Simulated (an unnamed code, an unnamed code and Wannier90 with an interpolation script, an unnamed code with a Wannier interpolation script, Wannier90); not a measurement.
A series of runs on BAs (F-43m).

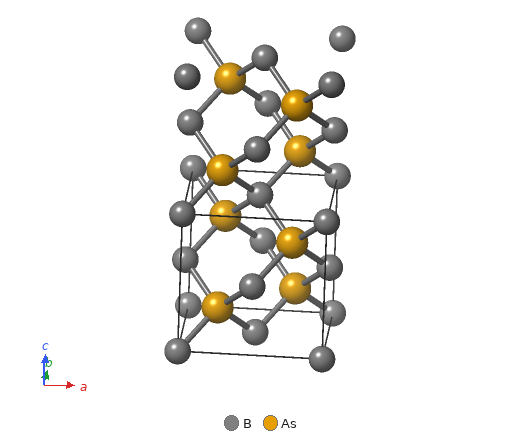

The structure (boron grey, arsenic orange). Bonds to atoms that aren't drawn are left out. 1×1×2 conventional cells are drawn. Some periodic images of atoms are drawn too.

```yaml
crystal:
  lattice:
    - [-1.68892, -2.38850, 1.68892]
    - [1.68892, -2.38850, 1.68892]
    - [0.00000, 0.00000, 3.37785]
  atoms:
    - { symbol: B, position: [0.00000, 0.00000, 0.00000] }
    - { symbol: As, position: [0.75000, 0.75000, 0.75000] }
```

Geometry: measured cell, biaxial strain, ions relaxed with LDA. PAW set soft_2, made with PBE.

Wannier-interpolated G0W0 bands on LDA under biaxial strain in the (110) plane (6×6×6 mesh, 113 empty bands, screening to 150 eV); levels count from the valence top. The strain is equal on all axes where it is called hydrostatic, and the count of bands follows a fixed energy. Program: unnamed code.

```csv
run,strain (%),2-fold less 4-fold valleys (eV)
-2 %,-2,-0.250
-1 %,-1,-0.097
+0 %,0,0.000
+0.5 %,0.5,0.038
+1 %,1,0.063
+2 %,2,0.095
```

Q: Fit the values against the strain by a straight line and predict the withheld run, -0.5 % (strain = -0.5). How good is the prediction?

Least squares: the means are x = 0.08333 and y = -0.025 eV; Σ(x − x̄)(y − ȳ) = 0.8816 and Σ(x − x̄)² = 10.21, so the slope is 0.08636.

2-fold less 4-fold valleys: -0.032 +0.0864 x eV, with an r.m.s. residual of 0.033 eV. It predicts -0.076 eV; the run gave -0.046 eV, a miss of +0.030 eV, 9 % of the range of the series. The form holds roughly.

With all rows in place the slope between neighbours lies between +0.032 and +0.153, so the series is no line and its intercept is not to be trusted.

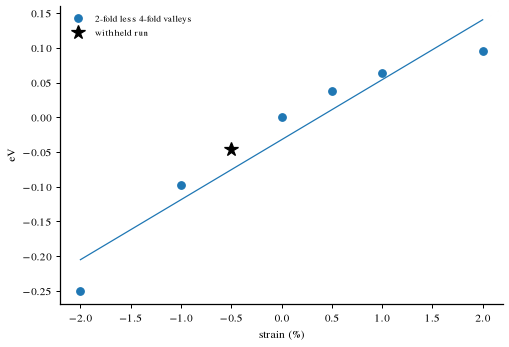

The fit and the withheld run.

The valleys part by 86 meV per % of in-plane strain; unlike the gap, this difference passes smoothly through zero strain.

Limits: not at the basis limit; no spin-orbit coupling; coarse k mesh.

Wall times in the study that this comes from, which may hold more runs than are used here (LDA, BAs, 2 atoms), on shared hosts:

| program | run | k-mesh | cutoff | empty bands | screening cutoff | frequencies | hardware | runs | wall time |
| --- | --- | --- | --- | --- | --- | --- | --- | --- | --- |
| unnamed code | relaxation of atoms | 8×8×8 | 420 eV | – | – | – | 8 threads of Arm Neoverse V2 | 19 | 0.29 to 1 s each |
| unnamed code | SCF | 8×8×8 | 420 eV | – | – | – | 8 threads of Arm Neoverse V2 | 19 | 0.3 to 0.51 s each |
| unnamed code | SCF and bands | 6×6×6 | 420 eV | – | – | – | 8 threads of Arm Neoverse V2 | 14 | 0.41 to 1.8 s each |
| unnamed code | SCF and Wannier overlaps | 6×6×6 | 420 eV | – | – | – | 8 threads of Arm Neoverse V2 | 7 | 3.3 to 6.1 s each |
| unnamed code | G0W0 | 6×6×6 | 420 eV | 113 | 150 eV | contour deformation | 8 threads of Arm Neoverse V2 | 1 | 20 s |
| unnamed code | G0W0 | 6×6×6 | 420 eV | 115 | 150 eV | contour deformation | 8 threads of Arm Neoverse V2 | 1 | 99 s |
| unnamed code | G0W0 | 6×6×6 | 420 eV | 111 | 150 eV | contour deformation | 8 threads of Arm Neoverse V2 | 1 | 94 s |
| unnamed code | G0W0 | 6×6×6 | 420 eV | 117 | 150 eV | contour deformation | 8 threads of Arm Neoverse V2 | 1 | 1.7 min |
| unnamed code | G0W0 | 6×6×6 | 420 eV | 109 | 150 eV | contour deformation | 8 threads of Arm Neoverse V2 | 1 | 90 s |
| unnamed code | G0W0 | 6×6×6 | 420 eV | 114 | 150 eV | contour deformation | 8 threads of Arm Neoverse V2 | 1 | 97 s |
| unnamed code | G0W0 | 6×6×6 | 420 eV | 112 | 150 eV | contour deformation | 8 threads of Arm Neoverse V2 | 1 | 96 s |

Each time is that of one step. Some steps read the files of earlier runs, which need not all be listed here.

[Paths, hosts, dates, memory and timing lines, banners, echoed tables and standing remarks are left out of the program output.]

[Logs are printed without paths, hosts, clocks, repeated set-up lines and the standing remarks that a program may print on its own settings, such as how far it seeks lower states.]

[Runs of the session that timed out or met a known fault of the program may be left out.]

[Hosts, paths, dates, database ids (printed as entryN), source tags and the programs' standing remarks are cut or masked in the printed files.]
